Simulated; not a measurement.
# CaBe₂Ge₂: a superstructure and its bands

CaBe₂Ge₂ in the tetragonal space group P4/nmm, with a = 4.020 Å and c = 9.920 Å. Its primitive cell is twice as large as that of a simpler lattice with five atoms a cell, if the elements that take turns on its sites are counted as one. Each dot is a state; its area is the share of a small-cell state that it holds at that k. Calculated with the LDA functional (a plane-wave cutoff of 420 eV and 8 × 8 × 4 k-points). Zero is the Fermi level. Labels are those of the small cell's zone, taken as ideal.

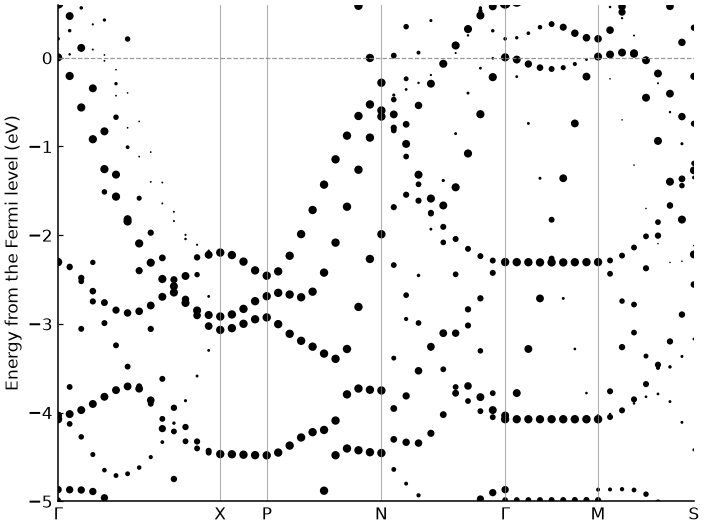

Between −5.0 eV and the Fermi level, 64 % of the weight lies in levels that hold at least 0.8 of a state (levels at one energy counted together), and 16 % in levels under half. Some bands run through, others break up into pieces. Deeper bands aren't counted, and may be mixed less or more.

Spin–orbit coupling is left out.

Measured cost: 13 s on 4 threads of Intel Xeon 6975P-C (Granite Rapids), shared host (SCF, states at listed k-points, bands and DOS, LDA, CaBe2Ge2, 10 atoms, k-mesh 8×8×4, cutoff 420 eV, dense mesh 12×12×6).
